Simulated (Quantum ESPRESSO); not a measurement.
# Band structure of ZrS₂

ZrS₂ in the trigonal space group P3̄m1, with a = 3.691 Å and c = 6.041 Å. The bands below were taken from a PBE calculation with spin–orbit coupling by Quantum ESPRESSO (a plane-wave cutoff of 789 eV). Dots are the computed points. Zero is the top of the valence band.

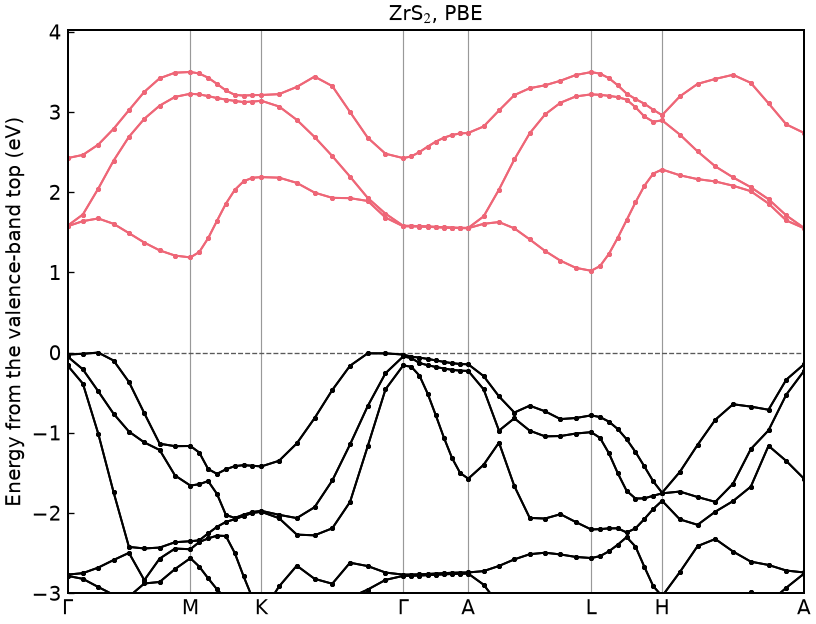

On the lines shown, the highest filled state is between Γ and M (about 25 % of the way from Γ), the lowest empty one at L. That makes an indirect gap of 1.02 eV. Vertical transitions start at 1.60 eV, at Γ. Another maximum, between Γ and K (about 25 % of the way from Γ), lies only 9 meV lower. PBE as a rule gives too small a gap, so the measured one is probably larger.

| point | highest filled (eV) | lowest empty (eV) | difference (eV) |
| --- | --- | --- | --- |
| Γ | −0.02 | 1.58 | 1.60 |
| M | −1.16 | 1.19 | 2.35 |
| K | −1.42 | 2.19 | 3.61 |
| A | −0.15 | 1.55 | 1.70 |
| L | −0.78 | 1.02 | 1.80 |
| H | −1.75 | 2.28 | 4.03 |

Measured cost of this study's runs, whether or not they are used above (Quantum ESPRESSO's pw.x, PBE, spin-orbit, ZrS2, 3 atoms, cutoff 58 Ry), all on 4 MPI ranks of Arm Neoverse V1, shared host:

| run | k-mesh | wall time |
| --- | --- | --- |
| SCF | 6×6×4 | 41 s |
| bands at fixed density | – | 39 s |

Each time is that of one step. Some steps read the files of earlier runs, which need not all be listed here.

[This study's Quantum ESPRESSO runs used version 7.5.]
